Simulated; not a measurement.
**Single-point calculation of C₂H₆B₂**

- system: C₂H₆B₂
- method: RKS wB97M-V/def2-TZVPP

The geometry comes from this level: PBE0-D4/def2-TZVP.

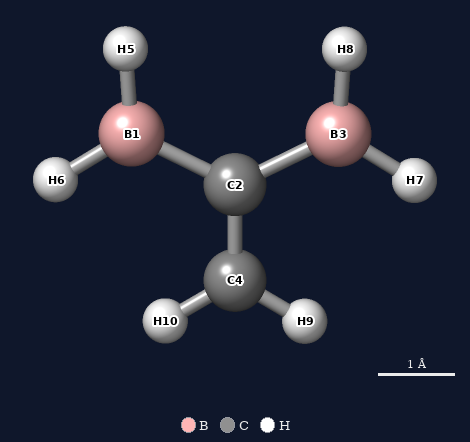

Fig. 1: The input geometry (ball-and-stick view, seen at a tilt; atoms are numbered from 1 in the order of the input).

Input file
```yaml
crystal:
  periodic: [false, false, false]
  atoms:
    - {symbol: B, position_ang: [-1.206570, 0.581291, -1.009269]}
    - {symbol: C, position_ang: [-0.182879, -0.055589, -0.038604]}
    - {symbol: B, position_ang: [0.368803, -1.496956, -0.156308]}
    - {symbol: C, position_ang: [0.260675, 0.702681, 0.989710]}
    - {symbol: H, position_ang: [-1.647655, -0.028529, -1.939516]}
    - {symbol: H, position_ang: [-1.568919, 1.711209, -0.828602]}
    - {symbol: H, position_ang: [1.165734, -1.892692, 0.649221]}
    - {symbol: H, position_ang: [0.017894, -2.229777, -1.034698]}
    - {symbol: H, position_ang: [0.980626, 0.325079, 1.714505]}
    - {symbol: H, position_ang: [-0.082132, 1.725444, 1.140277]}
basis:
  gaussian: {orbitals: def2-TZVPP}
hamiltonian: {xc: {name: wB97M-V}}
```

Hardware: 2 threads of Arm Neoverse V1, 23 GiB of memory available, shared host.

Run as:
```bash
dft run in.yaml --threads 2 --pin off --events-out ev --progress --plain --max-ram 4352MiB
```

Log
```
Functional definition: wB97M-V
  name "wB97M-V"
  cite "Mardirossian & Head-Gordon, J. Chem. Phys. 144, 214110 (2016) doi:10.1063/1.4952647"
  cite "Becke, J. Chem. Phys. 107, 8554 (1997) doi:10.1063/1.475007"
  cite "Vydrov & Van Voorhis, J. Chem. Phys. 133, 244103 (2010) doi:10.1063/1.3521275"
  # Of w^i u^j: cxij and so on, Table III.
  parameter omega = 0.3/bohr
  parameter cx = 0.15
  parameter cx01 = 1.007
  parameter cx10 = 0.259
  parameter css00 = 0.443
  parameter css04 = -1.437
  parameter css10 = -4.535
  parameter css20 = -3.390
  parameter css43 = 4.278
  parameter cos00 = 1.000
  parameter cos10 = 1.358
  parameter cos20 = 2.924
  parameter cos21 = -8.812
  parameter cos60 = -1.390
  parameter cos61 = 9.142
  parameter b = 6.0
  parameter c = 0.01
  gx(w, u) = 1 - cx + cx01*u + cx10*w
  gss(w, u) = css00 + css04*u^4 + css10*w + css20*w^2 + css43*w^4*u^3
  gos(w, u) = cos00 + cos10*w + (cos20 + cos21*u)*w^2 + (cos60 + cos61*u)*w^6
  exchange = spin_sum(e_x_unif_sr(omega)*gx(b97_w, b97_u_x)) + cx*exact_x_sr(omega) + exact_x_lr(omega)
  correlation = spin_sum(e_c_pw_mod_same_spin*gss(b97_w, b97_u_same))
      + integral(e_c_pw_mod_opposite_spin*gos(b97_w_opposite, b97_u_opposite)) + vv10(b, c)
1052 factors; their error is unknown
296 factors; integrals over basis functions are off by at most 1.0e-5 eV
mean field evaluation 1: about -3518.4115 eV, gradient 3.7e1 eV
mean field evaluation 2: about -3519.9832 eV, gradient 2.6e1 eV
mean field evaluation 4: about -3521.6395 eV, gradient 1.5e0 eV
mean field evaluation 8: about -3521.6357 eV, gradient 5.2e-1 eV
mean field evaluation 16: about -3521.6361 eV, gradient 2.2e-5 eV
mean field -3521.63605815 eV, -129.4177380864 hartree, gradient 2.2e-5 eV, S^2 0.000000; 0 other end points of the search recorded, 0 dependent functions left out
reference -3521.63611481 eV, -129.4177401685 hartree; 14, 14 occupied and 194, 194 virtual orbitals, 1052 factors
Total energy: -3521.63611481 eV, -129.4177401685 hartree
```

Summary

| quantity | value |
| --- | --- |
| outcome | converged |
| total energy | −3521.6361 eV |
| SCF solution under orbital rotations | stable |
| wall time | 9 s (CPU time 18 s) |
| peak memory | 0.4 GiB |
